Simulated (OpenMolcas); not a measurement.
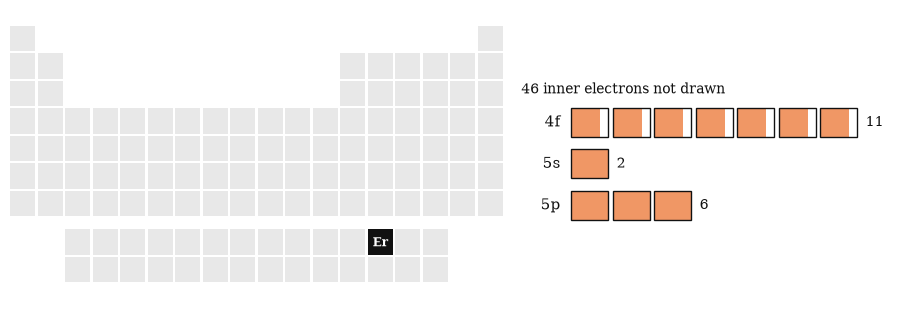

Fig. 1: Left, the place of erbium in the periodic table; right, the outer shells of the leading configuration of the lowest level: a box for each of the 2l + 1 orbitals, shaded by the share of the shell that is filled, with the electron count at the right.

## Multiconfigurational calculation: Er³⁺ (part 1 of 2)

- system: Er³⁺, among 6 point charges of −1 e at 2.69 Å, octahedron (Oh), whose field is part of the energies.
- method: state-averaged CASSCF, active space 11 electrons in the shell 4f, basis ANO-RCC-VDZP, DKH2 scalar Hamiltonian, spin-orbit coupling by RASSI with atomic mean-field integrals (OpenMolcas)

### Key numbers

```
                                 quantity                                                                 value
                                  outcome                                                             converged
      energy of the lowest spin-free term                                                  −13076.48791 hartree
    energy of the lowest spin-orbit level                                                  −13076.52493 hartree
largest spread among components of a term                                                              0.5 cm⁻¹
                                 hardware  1 thread of Arm Neoverse V1, 24 GiB of memory available, shared host
                                wall time                                                                  29 s
```

### Remarks

Without dynamic correlation the splittings between terms come out too large, often by 20 to 50 %. Caveats: high states of lower spin left out of the spin-orbit mixing; point charges have no covalency; spin-free states above about 47,000 cm⁻¹ are left out of the spin-orbit step.

### Input
```
&GATEWAY
Coord
1

Er 0.0 0.0 0.0
Basis=ANO-RCC-VDZP
Group=XYZ
NoMove
AngMom=0.0 0.0 0.0
AMFI
XField
3 Angstrom 0
2.690000 0.000000 0.000000 -1.000000
0.000000 2.690000 0.000000 -1.000000
0.000000 0.000000 2.690000 -1.000000
&SEWARD
&RASSCF
FileOrb=start.orb
Symmetry=2
Spin=4
nActEl=11 0 0
Inactive=15 12
Ras2=0 7
CIRoot=35 35 1
SDav=35
CIMx=300
Iter=120 100
PrWF=0.3
OrbListing=Nothing
MaxOrb=0
>>> COPY $Project.JobIph JOB001
&RASSCF
FileOrb=start.orb
Symmetry=2
Spin=2
nActEl=11 0 0
Inactive=15 12
Ras2=0 7
CIRoot=112 112 1
SDav=112
CIMx=300
Iter=120 100
PrWF=0.3
OrbListing=Nothing
MaxOrb=0
CIOnly
>>> COPY $Project.JobIph JOB002
&RASSI
NrOfJobIphs=2 30 73
1 2 3 4 5 6 7 8 9 10 11 12 13 14 15 16 17 18 19 20 21 22 23 24 25 26 27
28 29 30
1 2 3 4 5 6 7 8 9 10 11 12 13 14 15 16 17 18 19 20 21 22 23 24 25 26 27
28 29 30 31 32 33 34 35 36 37 38 39 40 41 42 43 44 45 46 47 48 49 50 51
52 53 54 55 56 57 58 59 60 61 62 63 64 65 66 67 68 69 70 71 72 73
IphNames
JOB001
JOB002
EJob
SpinOrbit
DIPRint=1.0
SOCoupling=1000.0
Subsets=2
Property=9
'ANGMOM' 1 'ANGMOM' 2 'ANGMOM' 3 'MLTPL  1' 1 'MLTPL  1' 2 'MLTPL  1' 3
'AMFI' 1 'AMFI' 2 'AMFI' 3
SOProperty=3
'ANGMOM' 1 'ANGMOM' 2 'ANGMOM' 3
```

The file start.orb holds starting orbitals from an earlier step. A driver script formed the levels outside the program, from RASSI's spin-orbit matrix and the active-space energies, averaged over the components of each term or state.

Launched with:
```bash
OMP_NUM_THREADS=1 MOLCAS_MEM=2252 MOLCAS_PROJECT=a pymolcas a.inp > a.log  # once for each step of the input, in one work folder
```

### The program's output (extracts)
```
--- SEWARD ---
Basis set label: ER.ANO-RCC...7S6P4D2F1G.

      Electronic valence basis set:
      ------------------
      Associated Effective Charge  68.000000 au
      Associated Actual Charge     68.000000 au
      Nuclear Model: Point charge

      Shell  nPrim  nBasis  Cartesian Spherical Contaminant
         s      25       7        X
         p      22       6        X
         d      15       4                 X
         f      11       2                 X
         g       4       1                 X
                  Relativistic Douglas-Kroll-Hess integrals:
                    - DKH order of Hamiltonian: 2
                    - DKH order of Properties : 0
                  Atomic mean-field integrals
--- RASSCF ---
Wave function specifications:
      -----------------------------

      Number of closed shell electrons          54
      Number of electrons in active shells      11
      Max number of holes in RAS1 space          0
      Max nr of electrons in RAS3 space          0
      Number of inactive orbitals               27
      Number of active orbitals                  7
      Number of secondary orbitals              34
      Spin quantum number                      1.5
      State symmetry                             2
Orbital specifications:
      -----------------------

      Symmetry species                           1   2
                                                ag  au
      Frozen orbitals                            0   0
      Inactive orbitals                         15  12
      Active orbitals                            0   7
      RAS1 orbitals                              0   0
      RAS2 orbitals                              0   7
      RAS3 orbitals                              0   0
      Secondary orbitals                        21  13
      Deleted orbitals                           0   0
      Number of basis functions                 36  32
      Number of CSFs                            35
      Number of root(s) required                35
      Iter CI   SX   CI       RASSCF       Energy    max ROT     max BLB   max BLB  Level Ln srch  Step   QN
          iter iter root      energy       change     param      element    value   shift minimum  type update
 Nr of preliminary CI iterations:   1
      Total energies have been shifted. Add               -13000.00 au
        1   1    7    0   -76.25286750    0.00E+00  -6.56E-02   16  29 2  3.67E-01*  0.00   0.00    SX    NO
        2   1    8    0   -76.28552382   -3.27E-02* -7.28E-02   14  27 2 -3.65E-01*  0.00   0.00    SX    NO
        3   1    7    0   -76.26502355    2.05E-02*  7.34E-02   16  29 2  4.09E-01*  0.00   0.00    SX    NO
        4   1    8    0   -76.27144736   -6.42E-03*  7.56E-02   14  27 2 -3.81E-01*  0.00   0.00    SX    NO
        5   1    7    0   -76.25073121    2.07E-02*  4.10E-02   14  27 2  4.31E-01*  0.00   0.49    SX   YES
        6   1    6    0   -76.40442997   -1.54E-01*  2.43E-03   14  27 2 -2.29E-02*  0.00   0.94    QN   YES
        7   1    5    0   -76.40496942   -5.39E-04* -5.30E-04   14  27 2  5.25E-03*  0.00   0.85    QN   YES
        8   1    5    0   -76.40499078   -2.14E-05* -3.09E-05   16  29 2  1.57E-04*  0.00   1.02    QN   YES
        9   1    4    0   -76.40499084   -5.96E-08*  3.71E-06   10  23 2  2.14E-05   0.00   1.10    QN   YES
       10   1    3    0   -76.40499084   -6.04E-10   1.34E-07   15  16 1 -7.37E-07   0.00   1.01    QN   YES
      Convergence after 10 iterations
       11   1    3    0   -76.40499084   -2.18E-11   1.34E-07   15  16 1 -7.00E-08   0.00   1.01    QN   YES
      Natural orbitals and occupation numbers for root  1
      sym 2:   1.502251   1.794029   1.566406   1.502251   1.566406   1.566406   1.502251
      Natural orbitals and occupation numbers for root  2
      sym 2:   1.773666   1.758353   1.510449   1.471774   1.629433   1.500000   1.356325
      Natural orbitals and occupation numbers for root  3
      sym 2:   1.378819   1.929336   1.200477   1.813250   1.470189   1.644759   1.563169
::    RASSCF root number  1 Total energy: -13076.48790860
::    RASSCF root number  2 Total energy: -13076.48786065
::    RASSCF root number  3 Total energy: -13076.48786065
::    RASSCF root number  4 Total energy: -13076.48786065
::    RASSCF root number  5 Total energy: -13076.48782286
::    RASSCF root number  6 Total energy: -13076.48782286
::    RASSCF root number  7 Total energy: -13076.48782286
::    RASSCF root number  8 Total energy: -13076.48753021
::    RASSCF root number  9 Total energy: -13076.48752858
::    RASSCF root number 10 Total energy: -13076.48752858
::    RASSCF root number 11 Total energy: -13076.48752858
::    RASSCF root number 12 Total energy: -13076.48752785
::    RASSCF root number 13 Total energy: -13076.48752785
::    RASSCF root number 14 Total energy: -13076.40531699
::    RASSCF root number 15 Total energy: -13076.40506358
::    RASSCF root number 16 Total energy: -13076.40506358
::    RASSCF root number 17 Total energy: -13076.40506358
::    RASSCF root number 18 Total energy: -13076.40499620
::    RASSCF root number 19 Total energy: -13076.40480971
::    RASSCF root number 20 Total energy: -13076.40480971
::    RASSCF root number 21 Total energy: -13076.40480971
::    RASSCF root number 22 Total energy: -13076.35817721
::    RASSCF root number 23 Total energy: -13076.35793569
::    RASSCF root number 24 Total energy: -13076.35793569
::    RASSCF root number 25 Total energy: -13076.35793569
::    RASSCF root number 26 Total energy: -13076.35776010
::    RASSCF root number 27 Total energy: -13076.35776010
::    RASSCF root number 28 Total energy: -13076.35734328
::    RASSCF root number 29 Total energy: -13076.35734328
::    RASSCF root number 30 Total energy: -13076.35734328
--- RASSCF ---
Wave function specifications:
      -----------------------------

      Number of closed shell electrons          54
      Number of electrons in active shells      11
      Max number of holes in RAS1 space          0
      Max nr of electrons in RAS3 space          0
      Number of inactive orbitals               27
      Number of active orbitals                  7
      Number of secondary orbitals              34
      Spin quantum number                      0.5
      State symmetry                             2
Orbital specifications:
      -----------------------

      Symmetry species                           1   2
                                                ag  au
      Frozen orbitals                            0   0
      Inactive orbitals                         15  12
      Active orbitals                            0   7
      RAS1 orbitals                              0   0
      RAS2 orbitals                              0   7
      RAS3 orbitals                              0   0
      Secondary orbitals                        21  13
      Deleted orbitals                           0   0
      Number of basis functions                 36  32
      Number of CSFs                           112
      Number of root(s) required               112
      Iter CI   SX   CI       RASSCF       Energy    max ROT     max BLB   max BLB  Level Ln srch  Step   QN
          iter iter root      energy       change     param      element    value   shift minimum  type update
 Nr of preliminary CI iterations:   1
        1   1    0    0-13076.28008681    0.00E+00   0.00E+00   14  27 2 -1.09E-02*  0.00   0.00    SX    NO
      Natural orbitals and occupation numbers for root  1
      sym 2:   1.586106   1.523967   1.585519   1.558280   1.595645   1.594178   1.556304
      Natural orbitals and occupation numbers for root  2
      sym 2:   1.582435   1.525594   1.554540   1.581298   1.560054   1.594687   1.601391
      Natural orbitals and occupation numbers for root  3
      sym 2:   1.584512   1.524246   1.598227   1.591285   1.555325   1.559115   1.587289
::    RASSCF root number  1 Total energy: -13076.40646559
::    RASSCF root number  2 Total energy: -13076.40646559
::    RASSCF root number  3 Total energy: -13076.40646559
::    RASSCF root number  4 Total energy: -13076.40644627
::    RASSCF root number  5 Total energy: -13076.40644627
::    RASSCF root number  6 Total energy: -13076.40644627
::    RASSCF root number  7 Total energy: -13076.40641604
::    RASSCF root number  8 Total energy: -13076.40641604
::    RASSCF root number  9 Total energy: -13076.40640816
::    RASSCF root number 10 Total energy: -13076.40640816
::    RASSCF root number 11 Total energy: -13076.40640816
::    RASSCF root number 12 Total energy: -13076.37955109
::    RASSCF root number 13 Total energy: -13076.37951374
::    RASSCF root number 14 Total energy: -13076.37951374
::    RASSCF root number 15 Total energy: -13076.37951374
::    RASSCF root number 16 Total energy: -13076.37948954
::    RASSCF root number 17 Total energy: -13076.37948954
::    RASSCF root number 18 Total energy: -13076.37939607
::    RASSCF root number 19 Total energy: -13076.37939607
::    RASSCF root number 20 Total energy: -13076.37939607
::    RASSCF root number 21 Total energy: -13076.36525708
::    RASSCF root number 22 Total energy: -13076.36525708
::    RASSCF root number 23 Total energy: -13076.36525708
::    RASSCF root number 24 Total energy: -13076.36518154
::    RASSCF root number 25 Total energy: -13076.36518154
::    RASSCF root number 26 Total energy: -13076.36513585
::    RASSCF root number 27 Total energy: -13076.36513585
::    RASSCF root number 28 Total energy: -13076.36513585
::    RASSCF root number 29 Total energy: -13076.36505539
::    RASSCF root number 30 Total energy: -13076.36481194
```

(Continued in part 2.)
